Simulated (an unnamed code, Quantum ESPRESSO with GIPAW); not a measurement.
# How the field shapes the ⁴³Ca line of CaF₂

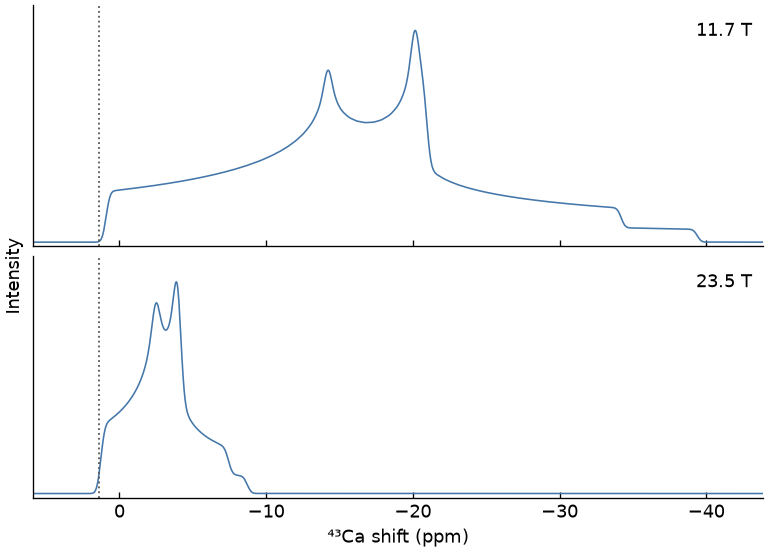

CaF₂ in the orthorhombic space group Pmc2₁. The magnetic shielding tensors come from a GIPAW calculation (PBEsol, Quantum ESPRESSO), after the atoms had been relaxed in the given cell. The field gradients at the nuclei come from a PBEsol calculation by the unnamed code on the same atoms. Shifts (zero: Ca²⁺ in water) follow from the shieldings by a line fitted to 5 measured values of other solids, which scatter about it by 6.0 ppm. ⁴³Ca has spin 7/2. Drawn is its central transition under fast spinning, to second order in the quadrupolar coupling, with 0.51 ppm of broadening; dotted lines mark the isotropic shift.

| site | neighbours | atoms in the computed cell | shift (ppm) | C_Q (MHz) | η |
| --- | --- | --- | --- | --- | --- |
| Ca | seven F at 2.22 to 2.43 Å | 2 | 1.4 | 2.58 | 0.70 |

The steps and horns of the line aren't separate sites; they belong to crystallites turned differently against the field. The second-order effect pulls the line to the right of its isotropic position, the centre of gravity of Ca by 17.5 ppm at 11.7 T and by 4.4 ppm at 23.5 T. In ppm it falls with the square of the field, so the line also narrows by the same factor, 4.0. This is not the usual form of CaF₂, which has the space group Fm3̄m.

Wall times in the study that this comes from, which may hold more runs than are used here (PBEsol, CaF2, 6 atoms, k-mesh 5×4×3), on shared hosts:

| program | run | cutoff | hardware | wall time |
| --- | --- | --- | --- | --- |
| unnamed code | SCF and fields at the nuclei | 420 eV | 4 threads of Intel Xeon Platinum 8375C at 2.90GHz (Ice Lake) | 0.9 s |

Each time is that of one step. Some steps read the files of earlier runs, which need not all be listed here.

[This study's Quantum ESPRESSO runs used a patched development version (8.0dev).]
